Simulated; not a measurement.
# What AlAu (Pm-3m) distorts into, part 3 of 3

Aim: this structure of AlAu (Pm-3m) is to be tested for unstable modes, and one is followed downhill.

DFT LDA, scalar-relativistic, plane waves, norm-conserving pseudopotentials.

So far. Step 5 (Energy along the mode, all amplitudes (two of the runs …): The lowest of the steps tried is at 0.14 Å, 3.00 meV/atom below the parent; the bottom of the well need not coincide with a step. Step 7 (The new phase in its own primitive cell): The largest force component left is 0.059 meV/Å and the pressure is 0.000 GPa, within the tolerances set. The cell now holds 15.69 Å³/atom. The relaxed cell has a, b, c = 6.525, 6.883, 2.794 Å (conventional setting).

### Step 8. Modes of the new phase, k-mesh 8×8×14

A relaxed structure may still be a saddle point, so its zone-centre modes are computed. No field response is asked, since the mesh shows no gap.

Input file input.yaml:

```yaml
crystal:
  lattice:
    - [3.2623970809, -3.4417001362, 0.0]
    - [3.2623970809, 3.4417001362, 0.0]
    - [0.0, 0.0, 2.7938670778]
  atoms:
    - { symbol: Al, position: [0.7265118827, 0.2734881173, 0.0] }
    - { symbol: Al, position: [0.2734881173, 0.7265118827, 0.0] }
    - { symbol: Au, position: [0.2281533371, 0.2281533371, 0.5] }
    - { symbol: Au, position: [0.7718466629, 0.7718466629, 0.5] }
kpoints:
  mp_grid: { grid: [8, 8, 14] }
hamiltonian:
  xc: lda
  pseudopotentials: { kind: nc }
scf:
  occupations: { method: methfessel_paxton, width: 0.15 }
output:
  eigenvalues: true
phonons:
  method: dfpt
```

Run with:

```sh
dft run input.yaml --threads 4 --pin off --max-ram 7168MiB --backend cpu --events-out ev --progress --plain --runs-dir out
```

The program printed:

```text
zone centre: on kpoints.mp_grid the ground state, and the responses unless they are solved on pairs of k-points, stand on 272 of the mesh's 896 k-points, reduced under 2 symmetry operations, with k and −k counted as one. Each operation leaves every solved displacement unchanged or reverses it
[...]
Crystal: 4 atoms, lattice volume = 62.740 Å³
Basis set: ecut = 1034.032677 eV, 4757 PW (Γ), exchange–correlation on 100×100×60 points (8 copies of the dense FFT grid, shifted against one another)
Bands: 27, of which v1, the nominal top of the filled ones, is band 22 counted from 1 (21 counted from 0)
Symmetry: 8 space group operations
k-points: 272 of 896 (irreducible under 2 space group operations, time reversal used)
[...]
SCF iter   1: F=—  HF=-8163.255842 eV  |F-HF|=—  |Δ(HF+E_count)|=         —  Δρ=1.21e-1  dr2=1.21e1  ethr=3.10e-3  ⟨swp⟩=7.7  Hψ=37031  notcnv=0
[...]
SCF iter  11: F=-8160.219660 eV  HF=-8160.219660 eV  |F-HF|=1.82e-12  |Δ(HF+E_count)|=  1.09e-11  S|Δr|=    0.00e0  Δρ=5.49e-8  dr2=1.36e-12  ethr=1.00e-12  ⟨swp⟩=14.7  Hψ=51195  notcnv=0
SCF 1 converged in 11 iterations: F = -8160.219660 eV  dr2 = 1.36e-12
DFPT response loops at Γ: preconditioner auto → Kerker (q_TF=auto, 2.572 Å⁻¹) (partly filled bands, converged f_vac=0.001); β = 1.00, the filter's whole step (`scf.mixing.beta` (0.50) is not read by the response loops under this deck's `scf.mixing.preconditioner`; to damp them name `kerker` or `kerker_dos`, under which they read `scf.mixing.beta`, and type it under 1.00, their step now; both keys bind the ground state too); Broyden in place of MSR1
SCF converged after 11 iterations
[...]
Free energy (F): -8160.219660 eV
[...]
Internal energy: -8160.220136 eV  (E = F + TS)
E sigma→0 (E₀):  -8160.219779 eV
Entropy (-TS):   0.000476 eV (0.119 meV/atom)
Fermi energy:    16.279710 eV
[...]
--- Band table (eV; the first three rows and the last of 272) ---
  k-point 0: bands = [... 18 lower, 11.8592, 11.9340, 12.2088, 13.5701, 16.0900, 16.9387, 18.5774, 20.8890, ... 1 higher]
  k-point 1: bands = [... 18 lower, 11.7757, 12.4643, 12.6571, 13.6286, 16.1038, 17.1486, 18.7440, 20.9447, ... 1 higher]
  k-point 2: bands = [... 18 lower, 11.7706, 13.2601, 13.4087, 13.7868, 16.1398, 17.7112, 19.2081, 19.9400, ... 1 higher]
  k-point 271: bands = [... 18 lower, 12.5194, 12.9394, 13.1229, 13.5561, 16.2629, 16.5611, 17.4364, 17.5923, ... 1 higher]
--- Phonons (Γ-DFPT): 6 representative perturbations + reference, on 272 of 896 k-points (Σ response iterations 21) ---
  k mesh reduced under 2 symmetry operations, with k and −k counted as one. Each operation leaves every solved displacement unchanged or reverses it
  ASR residual: 1.366e-4 → 0.000e0 eV/Å²; symmetrization residual: 1.187e-5 eV/Å²
  ASR residual per site (eV/Å²): 1.48e-5 1.48e-5 1.37e-4 1.37e-4
  Γ frequencies (cm⁻¹): 0.00 0.00 0.00 30.04 37.52 71.34 120.14 141.15 170.14 179.32 223.58 236.07
  non-analytic LO–TO correction: not included (Born effective charges unavailable; polar crystals: no LO–TO splitting at Γ)
```

The job ended after 4.8 min (4 threads of Arm Neoverse V1, shared host; peak memory 4.3 GiB; 18 min of CPU time).

This step gave:

```
sum-rule residual before enforcement                    : 1.37e-4 eV/Å²
point group                                             : mmm
highest optical mode at the zone centre (no LO-TO term) : 236.1 cm⁻¹
lowest optical zone-centre mode                         : 30.04 cm⁻¹
```

Patterns of degenerate modes are one choice out of their space. The modes at Γ (shares of kinetic energy by element, %):

| mode | frequency (cm⁻¹) | symmetry | Al % | Au % |
| --- | --- | --- | --- | --- |
| 1 | 0.0 | acoustic | 12 | 88 |
| 2 | 0.0 | acoustic | 12 | 88 |
| 3 | 0.0 | acoustic | 12 | 88 |
| 4 | 30.0 | B2g | 0 | 100 |
| 5 | 37.5 | B1g | 11 | 89 |
| 6 | 71.3 | Ag | 11 | 89 |
| 7 | 120.1 | B1u | 88 | 12 |
| 8 | 141.2 | B3g | 100 | 0 |
| 9 | 170.1 | B3u | 88 | 12 |
| 10 | 179.3 | B2u | 88 | 12 |
| 11 | 223.6 | B1g | 89 | 11 |
| 12 | 236.1 | Ag | 89 | 11 |

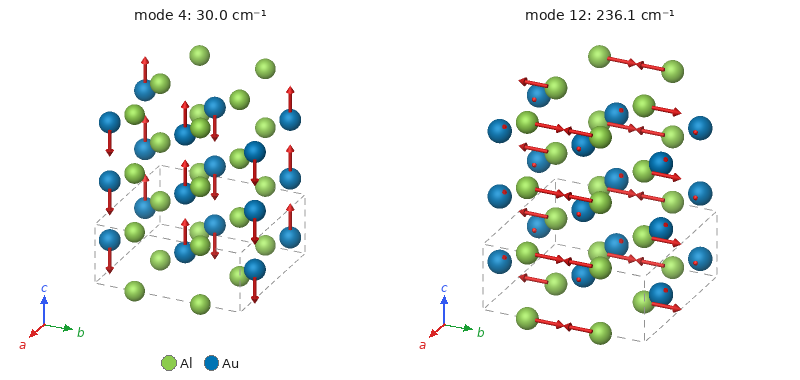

Displacement patterns of modes 4 and 12 at Γ; arrows are exaggerated. 1×1×3 conventional cells are drawn. Some periodic images of atoms are drawn too.

Before it was imposed, the acoustic sum rule was missed by 1.4e-4 eV/Å². Small misses are needed for a sound result but don't prove that mesh and cutoff are converged. The lowest optical mode is real, 30.0 cm⁻¹.

### Step 9. What came out

- unstable mode of the parent: q = (0, -0.5, -0.5), 47i cm⁻¹
- depth at the lowest point sampled: 3.00 meV/atom
- largest atomic shift at that point: 0.14 Å
- space group reached (within 0.01 Å): Cmmm
- energy gained over the parent (first relaxation, on the mesh of the frozen mode): 18.7 meV/atom
- volume per atom, phase reached: 15.7 Å³
- lowest optical zone-centre mode, phase reached: 30.0 cm⁻¹
- highest optical mode at the zone centre (no LO-TO term), phase reached: 236 cm⁻¹

In words: Along this mode the structure falls into Cmmm, 18.7 meV/atom below the parent. At the parent's cell the well is 3.001 meV/atom deep on the steps tried, with its lowest point at a shift of 0.14 Å. Relaxing atoms and cell changes the gain by +15.69 meV/atom against the lowest step (energies at zero smearing). Most of the total comes from this relaxation. The new phase has no imaginary mode at the zone centre of its cell; other wavevectors were not checked. Of the 3 patterns followed to their end from this parent, this one ends 10.6 meV/atom above the lowest, P4/nmm. Each path keeps the symmetry of its pattern, so a lower phase may lie along a pattern not tried. With no gap, or one that is small against the smearing, the frequencies hang on the k mesh and the smearing, most of all near Kohn anomalies. Spin-orbit coupling is left out, which can matter for the heavy elements here. A phonon run warned that its eigensolver left some bands unconverged in a pass.

[Logs are printed without paths, hosts, clocks, repeated set-up lines and the standing remarks that a program may print on its own settings, such as how far it seeks lower states.]

[Hosts, paths, dates, database ids (printed as entryN), source tags and the programs' standing remarks are cut or masked in the printed files.]
